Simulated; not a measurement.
## From PBEsol to G0W0: SbAsO3 (layers cut from the bulk crystal)

Aim: the quasiparticle gap of SbAsO3 (layers cut from the bulk crystal), starting from PBEsol.

Method: PBEsol, then G0W0 on it, plane waves, PAW.

**1. The structure**

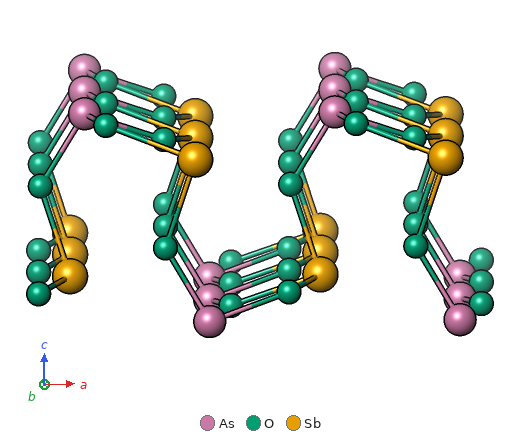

Start, viewed nearly edge on; arsenic pink, oxygen teal, antimony orange. 2×3×1 cells are drawn. Bonds to atoms that aren't drawn are left out.

The cell holds 10 atoms: 2 As, 6 O and 2 Sb. Cell: a = 5.269 Å, b = 4.362 Å, c = 31.600 Å, α = 90.0°, β = 90.0°, γ = 85.9°. It derives from SbAsO3. Vacuum lies along c.

The structure was relaxed with PBEsol-D3(BJ). The runs that relaxed it are not among those shown. Spin-orbit coupling is left out unless a step names it. The Coulomb interaction is cut off across the vacuum.

The logs state that the PAW files were generated under PBE.

**2. Bands along the symmetry lines**

Levels along a band path and on the mesh show where this functional puts the band edges.

This step: DFT, PBEsol, plane waves, PAW; PAW set soft_1.

Input file input.yaml:

```yaml
crystal:
  lattice:
    - [5.2690735932, -0.0454339763, 0.0]
    - [0.3485253176, 4.3476423212, 0.0]
    - [0.0, 0.0, 31.6]
  atoms:
    - { symbol: As, position: [0.7388045423, 0.0364389266, 0.4339077343] }
    - { symbol: O, position: [0.823777598, 0.6308658995, 0.4359323412] }
    - { symbol: O, position: [0.0553872955, 0.0962318388, 0.4524020308] }
    - { symbol: Sb, position: [0.1809304909, 0.530873571, 0.4577152474] }
    - { symbol: O, position: [0.5621000733, 0.0798897641, 0.4826491518] }
    - { symbol: O, position: [0.0621000733, 0.5798897641, 0.5173508482] }
    - { symbol: Sb, position: [0.6809304909, 0.030873571, 0.5422847526] }
    - { symbol: O, position: [0.5553872955, 0.5962318388, 0.5475979692] }
    - { symbol: O, position: [0.323777598, 0.1308658995, 0.5640676588] }
    - { symbol: As, position: [0.2388045423, 0.5364389266, 0.5660922657] }
  periodic: [true, true, false]
kpoints:
  mp_grid: { grid: [4, 4, 1] }
  band_path:
    path: [[0, 0, 0], [0.5, 0, 0], [0.5, 0.5, 0], [0, 0.5, 0], [0, 0, 0]]
    npoints: 10
hamiltonian:
  xc: pbesol
  pseudopotentials: { kind: paw, paw: { folder: soft_1 }, xc_functional: pbe }
scf:
  occupations: { method: fermi_dirac, width: 0.02 }
  n_extra_bands: 7
output:
  eigenvalues: true
  write_density: true
  write_potential: true
  elf: true
  volumetric_format: npy
```

Run with:

```
> dft run input.yaml --threads 4 --pin off --max-ram 17510MiB --backend cpu --events-out ev --progress --plain --runs-dir out
```

Numbers of over 12 decimals in the logs are rounded to 6 here.

What it wrote:

```text
scf.n_extra_bands = 7 over 48 filled bands (N_el = 96.0): the run solves 55 bands
Engine: dft, aarch64-unknown-linux-gnu
Pseudopotentials: kind: paw
Pseudopotential: As, paw, valence charge 15, recommended cutoff 420 eV (normal), soft_1/As.paw
Pseudopotential: O, paw, valence charge 6, recommended cutoff 420 eV (normal), soft_1/O.paw
Pseudopotential: Sb, paw, valence charge 15, recommended cutoff 420 eV (normal), soft_1/Sb.paw
Functional definition: PBEsol
  exchange = pbesol_x
  correlation = pbesol_c
Crystal: 10 atoms, lattice volume = 724.395 Å³
Basis set: ecut = 420 eV, 14147 PW (Γ)
Bands: 55, of which v1, the nominal top of the filled ones, is band 48 counted from 1 (47 counted from 0)
Symmetry: 2 space group operations
Space group: Pc (ITA 7), of the structure as read, at distance tolerance 9.0e-5 Å
k-points: 10 of 16 (time reversal used)
Non-local potential: As, projectors of the file, l = 0: 2, l = 1: 2, l = 2: 3, l = 3: 1
Non-local potential: O, projectors of the file, l = 0: 2, l = 1: 2, l = 2: 1
Non-local potential: Sb, projectors of the file, l = 0: 2, l = 1: 2, l = 2: 2, l = 3: 1
PAW form: soft (Blöchl's): semilocal exchange-correlation on the pseudo side does not see the compensation charge
PAW frozen core: As, regenerated for the run's functional, and the local potential with it (the file was generated under x = pbe(κ = 0.804, μ = 0.219515), c = pbe(β = 0.066725))
PAW frozen core: O, regenerated for the run's functional, and the local potential with it (the file was generated under x = pbe(κ = 0.804, μ = 0.219515), c = pbe(β = 0.066725))
PAW frozen core: Sb, regenerated for the run's functional, and the local potential with it (the file was generated under x = pbe(κ = 0.804, μ = 0.219515), c = pbe(β = 0.066725))
PAW one-centre angular grid: As, 590 points (default); XC on 64 Gauss nodes
PAW one-centre angular grid: O, 110 points (default); XC on 64 Gauss nodes
PAW one-centre angular grid: Sb, 590 points (default); XC on 64 Gauss nodes
Initial density: superposition of atomic densities (neutral atoms: chi_scale 0, normalization atom)
Initial wavefunctions: pseudopotential atomic-orbital guess
Functional: x = pbesol(κ = 0.804, μ = 0.123457), c = pbesol(β = 0.046)
SCF iter   1: F=—  HF=-25813.750434 eV  |F-HF|=—  |Δ(HF+E_count)|=         —  Δρ=6.60e-2  dr2=3.34e1  ethr=3.10e-3  ⟨swp⟩=10.1  Hψ=2678  notcnv=0
preconditioner: auto → Resta (q_TF=auto, 1.948 Å⁻¹)  ε∞=1.6  [insulator: Δε(μ)=4.574 eV  Ē_g=13.268 eV  σ=0.020 eV  W_gap=1.00  n_scr=90 (ndim 8)  ℏωp=10.3 eV  f_vac=0.754  D(μ)=0.00/eV (n_scr^D=0)  ε∞_Penn≈1.6  vacuum switching on, ρ_ref=1.3e-2 e/Å³]
SCF iter   2: F=—  HF=-25806.855438 eV  |F-HF|=—  |Δ(HF+E_count)|=    6.89e0  Δρ=4.34e-2  dr2=8.66e0  ethr=3.10e-3  ⟨swp⟩=6.0  Hψ=1679  notcnv=0  defer=18
SCF iter   3: F=—  HF=-25804.906370 eV  |F-HF|=—  |Δ(HF+E_count)|=    1.95e0  Δρ=1.06e-2  dr2=4.98e-1  ethr=3.10e-3  ⟨swp⟩=3.5  Hψ=1018  notcnv=0  defer=22
SCF iter   4: F=—  HF=-25804.871004 eV  |F-HF|=—  |Δ(HF+E_count)|=   3.54e-2  Δρ=5.84e-3  dr2=3.33e-1  ethr=5.19e-4  ⟨swp⟩=4.9  Hψ=1102  notcnv=0  defer=22
SCF iter   5: F=—  HF=-25804.813596 eV  |F-HF|=—  |Δ(HF+E_count)|=   5.74e-2  Δρ=1.67e-3  dr2=1.98e-2  ethr=3.47e-4  ⟨swp⟩=3.5  Hψ=927  notcnv=0  defer=22
SCF iter   6: F=—  HF=-25804.810868 eV  |F-HF|=—  |Δ(HF+E_count)|=   2.73e-3  Δρ=5.40e-4  dr2=1.23e-3  ethr=2.07e-5  ⟨swp⟩=2.7  Hψ=1004  notcnv=0  defer=22
SCF iter   7: F=—  HF=-25804.811360 eV  |F-HF|=—  |Δ(HF+E_count)|=   4.92e-4  Δρ=4.59e-4  dr2=1.57e-3  ethr=1.28e-6  ⟨swp⟩=2.9  Hψ=1217  notcnv=0  defer=22
SCF iter   8: F=—  HF=-25804.811050 eV  |F-HF|=—  |Δ(HF+E_count)|=   3.10e-4  Δρ=1.74e-4  dr2=2.34e-4  ethr=1.28e-6  ⟨swp⟩=2.6  Hψ=815  notcnv=0  defer=22
SCF iter   9: F=—  HF=-25804.810988 eV  |F-HF|=—  |Δ(HF+E_count)|=   6.17e-5  Δρ=3.50e-5  dr2=7.21e-6  ethr=2.44e-7  ⟨swp⟩=3.1  Hψ=997  notcnv=0  defer=22
SCF iter  10: F=—  HF=-25804.811092 eV  |F-HF|=—  |Δ(HF+E_count)|=   1.04e-4  Δρ=9.54e-6  dr2=4.88e-7  ethr=7.52e-9  ⟨swp⟩=3.1  Hψ=1148  notcnv=0  defer=22
SCF iter  11: F=-25804.811093 eV  HF=-25804.811093 eV  |F-HF|=2.41e-8  |Δ(HF+E_count)|=   3.29e-7  Δρ=2.10e-6  dr2=1.86e-8  ethr=1.04e-10  ⟨swp⟩=18.2  Hψ=2585  notcnv=0
SCF 1 converged in 11 iterations: F = -25804.811093 eV  dr2 = 1.86e-8
  greatest PAW one-centre occupation: 1.000 electrons in one spin orbital (limit 2), on the As atom at site 9 (counted from 0), in its partial waves of l = 2
NSCF: frozen V_eff on 41 k-points
WARN: The output density's exchange-correlation potential varies sharply where the density is thin. Do not read a vacuum level from v_tot or v_xc, or from such a field of the output density. On a cell that repeats whose density bears no net charge and no dipole along the vacuum's axis use v_es (v_loc + v_h of the components); under efield.dipole_correction with no amplitude use v_es + v_field, which holds any externa [...]
SCF converged after 11 iterations
Free energy (F): -25804.811093 eV
Harris-Foulkes:  -25804.811093 eV  (|F-HF|=2.41e-8)
Internal energy: -25804.811093 eV  (E = F + TS)
E sigma→0 (E₀):  -25804.811093 eV
Fermi energy:    -4.021509 eV
--- Per-component energies (eV) ---
  E_band       = -2194.836305
  E_kinetic    = 1527.361133
  E_local      = -225853.061033  (includes V_loc(G=0)·N_el)
  E_nonlocal   = 318.430162
  E_hartree    = 111939.374862
  E_xc         = -758.753631
  E_vxc        = -870.594670  (∫ρ·V_xc dr)
  E_paw        = -13817.064672  (= ΣΔE_a)
  E_vpaw       = -1195.717130  (= ΣTr[D̂ρ^β])
  E_aug_tail   = 0.004829  (compensation charges beyond the density's cutoff)
  E_ewald      = 100836.088960
  E_core_change = 2.808298  (= ΣΔE_core)
  E_smearing   = -0.000000  (= −TS)
  E_closure    = -0.000000  (closes the sum)
  Σ components = -25804.811093   (vs F -25804.811093, Δ=0.00e0)
--- Band table (eV; the first three rows and the last of 10) ---
  k-point 0: bands = [... 44 lower, -6.9843, -6.6756, -6.0111, -5.9971, -1.7112 (-1.7112°), -1.5595 (-1.5595°), -1.1553 (-1.1554°), -0.7379 (-0.7382°), ... 3 higher]
  k-point 1: bands = [... 44 lower, -6.6968, -6.5535, -6.2044, -6.1925, -1.5834, -1.5555, -1.0440 (-1.0440°), -0.8052 (-0.8052°), ... 3 higher]
  k-point 2: bands = [... 44 lower, -6.5958, -6.5958, -6.1643, -6.1643, -1.8378, -1.8378, -0.8056, -0.8056, ... 3 higher]
  k-point 9: bands = [... 44 lower, -6.8390, -6.3799, -6.2607, -6.0426, -2.0757, -1.8139, -1.1812, -1.0699, ... 3 higher]
  ° read free of the cell's end (the report's vacuum.weakly_bound_levels)
```

Wall time 33 s (4 threads of Arm Neoverse V2, shared host); peak memory 1.7 GiB.

This step gave:

```
filled bands                    : 48
gap                             : 3.871 eV
valence top at                  : k = (0.500, 0.350, 0.000)
conduction bottom at            : k = (0.500, 0.400, 0.000)
least direct gap                : 3.893 eV
cell height                     : 31.60 Å
thickness between outer atoms   : 4.177 Å
ionisation potential (top face) : 5.970 eV
electron affinity (top face)    : 2.099 eV
```

Over mesh and path the gap is 3.871 eV, from k = (0.500, 0.350, 0.000) to k = (0.500, 0.400, 0.000). The least direct gap found is 3.893 eV, at k = (0.500, 0.400, 0.000). On the 4×4×1 mesh alone the same run gives 3.921 eV, so that mesh misses an edge of PBEsol: 3.921 − 3.871 = +0.050 eV. The program's warnings for this run: xc potential rough in thin density.

Electronic bands along the path, in eV, zero at the top of the highest nominally filled band:

```csv
point,band 45,band 46,band 47,band 48,band 49,band 50,band 51,band 52
Γ,-1.01,-0.71,-0.04,-0.03,4.26,4.41,4.82,5.23
X,-0.72,-0.72,-0.03,-0.03,4.29,4.29,4.86,4.86
S,-0.87,-0.41,-0.29,-0.07,3.89,4.16,4.79,4.90
Y,-0.63,-0.63,-0.19,-0.19,4.13,4.13,5.16,5.16
Γ,-1.01,-0.71,-0.04,-0.03,4.26,4.41,4.82,5.23
```

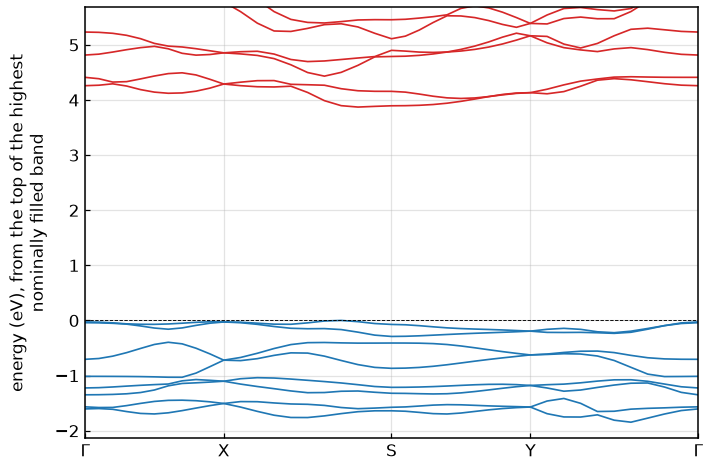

Electronic bands along the path; lines of filled and empty bands in two colours.

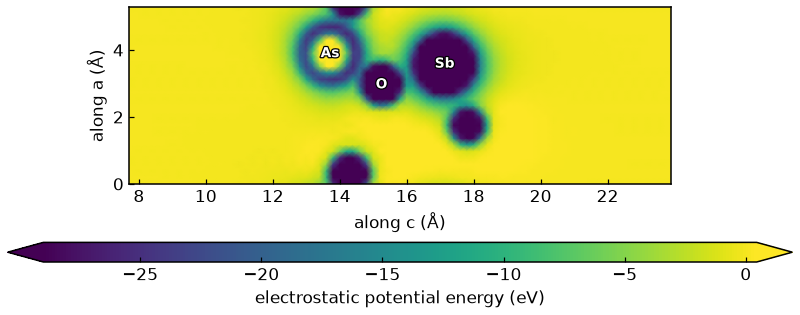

Electrostatic potential energy in the ca plane at fractional y = 0.036, with atoms of As and O and Sb within 0.2 Å of it. With pseudopotentials it is smooth inside the atoms' cores, unlike the true potential. The far vacuum is left out of the map.

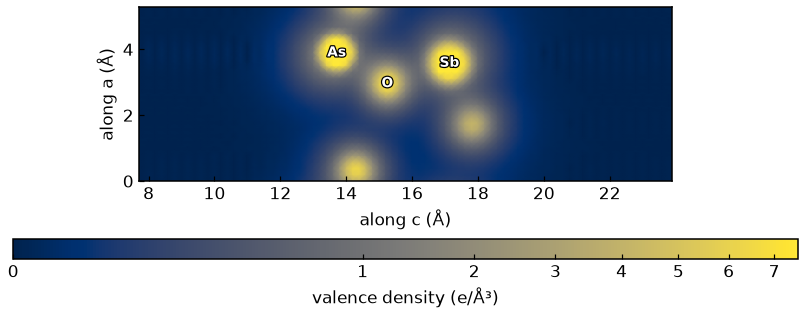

Valence density in the ca plane at fractional y = 0.036, with atoms of As and O and Sb within 0.2 Å of it. It is the smooth field of the valence electrons, not physical close to the nuclei. The colour scale is stretched toward low values. The far vacuum is left out of the map.

**3. The quasiparticle correction**

G0W0 replaces the xc potential by a self-energy built once from the orbitals of the start. Levels are corrected in the window of bands that the input names, at points of the mesh.

This step: G0W0 on PBEsol, plane waves, PAW; PAW set soft_1.

input.yaml, the sections that differ from step 2:

```yaml
kpoints:
  mp_grid: { grid: [2, 4, 1] }
scf:
  occupations: { method: fixed }
  convergence: { dr2_threshold: 1.0e-10 }
gw:
  n_empty_bands: 581
  ecut_chi: 50.0
  qp_bands: [v3, c3]
  qp_kpoints: band_edges
  screening: { model: contour_deformation }
# crystal, hamiltonian: as in step 2
# output: removed
```

What it wrote:

```text
[...]
Crystal: 10 atoms, lattice volume = 724.395 Å³
Basis set: ecut = 420 eV, 14147 PW (Γ)
Bands: 58, of which v1, the nominal top of the filled ones, is band 48 counted from 1 (47 counted from 0)
Symmetry: 2 space group operations
[...]
k-points: 6 of 8 (time reversal used)
[...]
SCF iter   1: F=—  HF=-25813.748534 eV  |F-HF|=—  |Δ(HF+E_count)|=         —  Δρ=6.61e-2  dr2=3.35e1  ethr=3.10e-3  ⟨swp⟩=6.7  Hψ=1415  notcnv=0  defer=48
[...]
SCF iter  15: F=-25804.811313 eV  HF=-25804.811313 eV  |F-HF|=1.35e-10  |Δ(HF+E_count)|=  9.82e-11  Δρ=3.46e-8  dr2=5.98e-12  ethr=1.00e-12  ⟨swp⟩=2.3  Hψ=836  notcnv=0
SCF 1 converged in 15 iterations: F = -25804.811313 eV  dr2 = 5.98e-12
[...]
NSCF: frozen V_eff on 6 k-points
G₀W₀ screening: q 1/6
[... further progress lines ...]
[...]
SCF converged after 15 iterations
Free energy (F): -25804.811313 eV
[...]
Internal energy: -25804.811313 eV  (E = F + TS)
E sigma→0 (E₀):  -25804.811313 eV
Fermi energy:    -5.996047 eV
[...]
--- Band table (eV; the first three rows and the last of 6) ---
  k-point 0: bands = [... 44 lower, -6.9848, -6.6750, -6.0113, -5.9960, -1.7101 (-1.7101°), -1.5588 (-1.5588°), -1.1541 (-1.1542°), -0.7371 (-0.7374°), ... 6 higher]
  k-point 1: bands = [... 44 lower, -6.6956, -6.5517, -6.2038, -6.1925, -1.5820, -1.5546, -1.0428 (-1.0428°), -0.8035 (-0.8035°), ... 6 higher]
  k-point 2: bands = [... 44 lower, -6.5958, -6.5958, -6.1632, -6.1632, -1.8366, -1.8366, -0.8044, -0.8044, ... 6 higher]
  k-point 5: bands = [... 44 lower, -6.8410, -6.3791, -6.2603, -6.0406, -2.0747, -1.8121, -1.1810, -1.0691, ... 6 higher]
  ° read free of the cell's end (the report's vacuum.weakly_bound_levels)
  °? not known for the slab's own: over its row's bound_up_to_ev there, or no deeper under its free states than its continued_xc_part_ev in size
--- G₀W₀: contour deformation, 5 samples at zero and on the imaginary axis and 1 off it, 8 q-points, 581 empty bands' worth ---
  eigenvalues of the whole cell's RPA ε∞ on this k-mesh (on a slab, of 1 + 4πα/V) = 1.1631, 1.6909, 1.8711; static W/v taken at q = 0 is 0.695525
  bands read: the sum over 629 bands ends inside a degenerate multiplet in 2 slots, whose members it reads at an even weight; the widest, k=2: bands 629 to 630 (counted from 1) at 1/2 each
  gw.qp_kpoints: band_edges: 6 of 6 stored k-points solved, in 1 pass; an edge of the gap read off the rows below is read off those points alone
    ik  band        ε_KS         Σx   Σc(E_QP)       V_xc       Z   E_QP_lin       E_QP  E_QP is
     0    46     -6.6750   -22.3800     3.1805   -18.4669  0.7680    -7.4168    -7.4075  root
     0    47     -6.0113   -21.3450     2.6345   -17.9901  0.7785    -6.7395    -6.7316  root
     0    48     -5.9960   -22.7092     3.1068   -18.8830  0.7716    -6.7237    -6.7154  root
     0    49     -1.7101    -8.5904    -2.7974   -12.5992  0.8167    -0.4775    -0.4988  root
     0    50     -1.5588    -9.3823    -3.1376   -13.9151  0.8081    -0.1329    -0.1637  root
     0    51     -1.1541    -7.1332    -2.5350   -10.7796  0.8353    -0.0257    -0.0427  root
     1    46     -6.5517   -22.2566     3.2736   -18.2038  0.7673    -7.3415    -7.3309  root
     1    47     -6.2038   -22.9787     3.3002   -18.9485  0.7679    -6.9426    -6.9337  root
     1    48     -6.1925   -22.1040     3.0061   -18.3736  0.7727    -6.9252    -6.9168  root
     1    49     -1.5820    -9.0961    -2.8016   -13.1120  0.8137    -0.3459    -0.3677  root
     1    50     -1.5546    -9.5284    -3.1129   -14.0255  0.8076    -0.1404    -0.1705  root
     1    51     -1.0428    -8.4436    -3.0007   -12.7473  0.8195     0.2859     0.2600  root
     2    46     -6.5958   -23.3069     3.6264   -18.8898  0.7612    -7.3978    -7.3864  root
     2    47     -6.1632   -22.0573     3.0438   -18.2748  0.7727    -6.9106    -6.9019  root
     2    48     -6.1632   -22.0573     3.0438   -18.2748  0.7727    -6.9106    -6.9019  root
     2    49     -1.8366    -9.7443    -2.9584   -14.0074  0.8112    -0.5074    -0.5319  root
     2    50     -1.8366    -9.7443    -2.9584   -14.0074  0.8112    -0.5074    -0.5319  root
     2    51     -0.8044   -10.0029    -3.2690   -14.7071  0.8051     0.6658     0.6308  root
     3    46     -6.6894   -23.0918     3.5298   -18.7791  0.7612    -7.4836    -7.4723  root
     3    47     -5.9962   -22.3087     2.9345   -18.6897  0.7744    -6.6879    -6.6807  root
     3    48     -5.9962   -22.3087     2.9345   -18.6897  0.7744    -6.6879    -6.6807  root
     3    49     -1.6800    -9.3405    -3.0281   -13.6941  0.8111    -0.3279    -0.3545  root
     3    50     -1.6800    -9.3405    -3.0281   -13.6941  0.8111    -0.3279    -0.3545  root
     3    51     -1.1140    -8.3435    -3.0219   -12.6522  0.8133     0.1992     0.1728  root
     4    46     -6.3722   -22.6448     3.3248   -18.5459  0.7672    -7.1566    -7.1463  root
     4    47     -6.1203   -22.0738     2.8870   -18.4967  0.7743    -6.8178    -6.8104  root
     4    48     -6.0117   -22.5477     2.9975   -18.8812  0.7731    -6.6876    -6.6807  root
     4    49     -1.8332    -9.6522    -2.9625   -13.9318  0.8103    -0.4909    -0.5162  root
     4    50     -1.6921    -9.2226    -3.0069   -13.5263  0.8116    -0.3702    -0.3954  root
     4    51     -1.4720    -9.7962    -3.0486   -14.1892  0.8095    -0.1006    -0.1277  root
     5    46     -6.3791   -22.0585     3.2364   -18.0062  0.7683    -7.2067    -7.1951  root
     5    47     -6.2603   -20.8432     2.5644   -17.5457  0.7786    -7.0018    -6.9934  root
     5    48     -6.0406   -21.8475     2.8550   -18.3065  0.7752    -6.7338    -6.7266  root
     5    49     -2.0747   -10.0197    -2.8748   -14.1729  0.8108    -0.7737    -0.7965  root
     5    50     -1.8121   -10.0294    -2.8262   -14.1254  0.8094    -0.5194    -0.5424  root
     5    51     -1.1810   -10.5907    -3.0946   -15.1293  0.8066     0.2951     0.2630  root
```

The job ended after 6.4 min (4 threads; peak memory 9.9 GiB).

Numbers from this step:

- bands summed: 629
- plane waves in the screening matrix: 577
- q-points in the mesh: 8
- G0W0 gap over the corrected points: 5.884 eV
- k of the valence top: -0.5, 0, 0
- k of the conduction bottom: -0.5, -0.5, 0
- starting gap on the mesh: 3.921 eV
- Z at the valence top: 0.7744
- Z at the conduction bottom: 0.8108
- least direct G0W0 gap over the corrected points: 5.930 eV

Over all 6 irreducible mesh points the G0W0 gap is 5.884 eV, from k = (-0.500, 0.000, 0.000) to k = (-0.500, -0.500, 0.000). The PBEsol gap of this run on the mesh is 3.921 eV. The two states that bound the G0W0 gap lie that far apart at the start, so the correction of the gap is 5.884 − 3.921 = +1.963 eV. The start of this run differs from the step before in mesh (4×4×1 and 2×4×1).

Labels follow the order of the start: v1 is the top filled band, c1 the lowest empty one; levels that stay degenerate share a row, the window can cut a multiplet, doubted levels are not marked in this list, bands outside the window were not corrected, and the list may be a part of the corrected levels. The levels before and after the correction (eV, zero at the valence-band top of each column):

```
           conduction bottom  valence top
Kohn-Sham               3.92         0.00
     G0W0               5.88         0.00
```

```csv
,level,occupation,energy (eV)
Kohn-Sham,(-0.5 0 0) v3,2,-0.693
Kohn-Sham,(-0.5 0 0) v2-v1,2,0.000
Kohn-Sham,(-0.5 0 0) c1-c2,0,4.316
Kohn-Sham,(-0.5 0 0) c3,0,4.882
Kohn-Sham,(-0.5 -0.5 0) v3,2,-0.383
Kohn-Sham,(-0.5 -0.5 0) v2,2,-0.264
Kohn-Sham,(-0.5 -0.5 0) v1,2,-0.045
Kohn-Sham,(-0.5 -0.5 0) c1,0,3.921
Kohn-Sham,(-0.5 -0.5 0) c2,0,4.184
Kohn-Sham,(-0.5 -0.5 0) c3,0,4.815
G0W0,(-0.5 0 0) v3,2,-0.792
G0W0,(-0.5 0 0) v2-v1,2,0.000
G0W0,(-0.5 0 0) c1-c2,0,6.326
G0W0,(-0.5 0 0) c3,0,6.853
G0W0,(-0.5 -0.5 0) v3,2,-0.514
G0W0,(-0.5 -0.5 0) v2,2,-0.313
G0W0,(-0.5 -0.5 0) v1,2,-0.046
G0W0,(-0.5 -0.5 0) c1,0,5.884
G0W0,(-0.5 -0.5 0) c2,0,6.138
G0W0,(-0.5 -0.5 0) c3,0,6.944
```

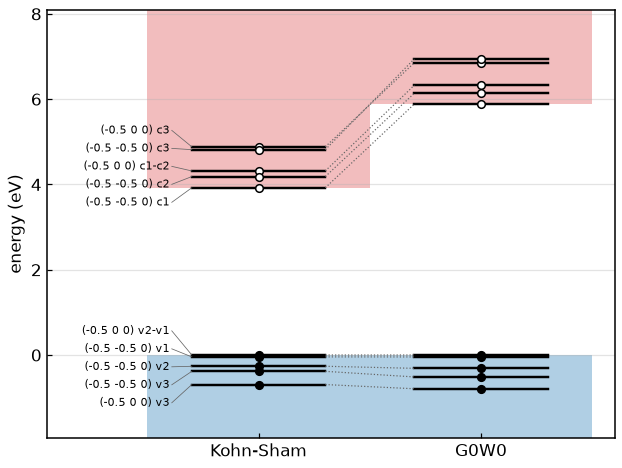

Levels before and after the correction. Shaded: valence and conduction bands. Filled marks are occupied levels, open marks empty ones.

The parts of the quasiparticle energy for the two states that bound the G0W0 gap, in eV on the run's own scale (QP = start + Σx + Σc − Vxc, with Σc at the quasiparticle energy):

```
             edge                        k  band   start       Σx      Σc      Vxc      Z      QP
      valence top   (-0.500, 0.000, 0.000)    47  −5.996  −22.309   2.934  −18.690  0.774  −6.681
conduction bottom  (-0.500, -0.500, 0.000)    49  −2.075  −10.020  −2.875  −14.173  0.811  −0.796
```

(Part 1 of 2 ends here.)

[Paths, hosts, dates, memory and timing lines, banners, echoed tables and standing remarks are left out of the program output.]

[Logs are printed without paths, hosts, clocks, repeated set-up lines and the standing remarks that a program may print on its own settings, such as how far it seeks lower states.]

[Runs of the session that timed out or met a known fault of the program may be left out.]

[Cells called generated may have been cut or substituted from an entry of the Crystallography Open Database or the Materials Project.]

[Hosts, paths, dates, database ids (printed as entryN), source tags and the programs' standing remarks are cut or masked in the printed files.]
